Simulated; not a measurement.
Consider InO (P-6m2), space group P-6m2.

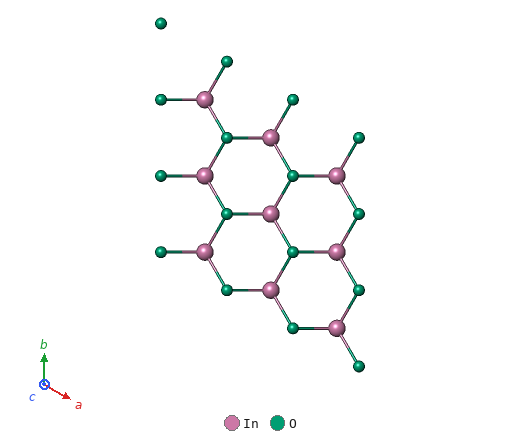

The structure (indium pink, oxygen teal). Bonds to atoms that aren't drawn are left out. 3×3×1 cells are drawn. Some periodic images of atoms are drawn too.

The structure is hexagonal, space group P-6m2 (No. 187). The conventional cell has a = 3.409 Å, b = 3.409 Å, c = 15.843 Å, α = 90.00°, β = 90.00°, γ = 120.00°. Nearest to In lie 3 O at 2.11 Å. O has 3 In at 2.11 Å nearest. Farther neighbours and most contacts between anions are not listed.

```cif
data_structure
_symmetry_space_group_name_H-M 'P 1'
_symmetry_Int_Tables_number 1
_cell_length_a 3.4094
_cell_length_b 3.4094
_cell_length_c 15.8432
_cell_angle_alpha 90.000
_cell_angle_beta 90.000
_cell_angle_gamma 120.000
_cell_volume 159.48
loop_
_atom_site_label
_atom_site_type_symbol
_atom_site_fract_x
_atom_site_fract_y
_atom_site_fract_z
_atom_site_occupancy
In1 In 0.66667 0.33333 0.58925 1
In2 In 0.66667 0.33333 0.41075 1
O3 O 0.00000 0.00000 0.63805 1
O4 O 0.00000 0.00000 0.36195 1
```

Level of theory: DFT r2SCAN, scalar-relativistic, plane waves, PAW. Settings: cutoff 500 eV, 9×9×2 k-mesh, fixed occupations. Values taken over the cell's volume include its vacuum.

Question: Predict the Born charge (rows field, columns displacement).

Neutrality makes the Born charges add up to zero. The most electronegative element, O, alone carries negative charge. Symmetry leaves 2 kinds of site among the 4 atoms, and equivalent atoms share their principal values. Mean Born charge (rows field, columns displacement): In1 1.94, O3 -1.94 e.

Born charge (rows field, columns displacement) (e), principal values of the symmetric part by kind of site:

| atom | atoms with these values | low | middle | high | mean |
| --- | --- | --- | --- | --- | --- |
| In1 | 2 | 0.59 | 2.61 | 2.61 | 1.94 |
| O3 | 2 | -2.61 | -2.61 | -0.59 | -1.94 |

In full for O3:

```
-2.61  0.00  0.00
 0.00 -2.61  0.00
 0.00  0.00 -0.59
```

Run time: 7.9 min on 4 threads of Arm Neoverse N1, shared host (DFPT phonons, r2SCAN, InO, 4 atoms, k-mesh 9×9×2, cutoff 500 eV).

[Logs are printed without paths, hosts, clocks, repeated set-up lines and the standing remarks that a program may print on its own settings, such as how far it seeks lower states.]

[Hosts, paths, dates, database ids (printed as entryN), source tags and the programs' standing remarks are cut or masked in the printed files.]
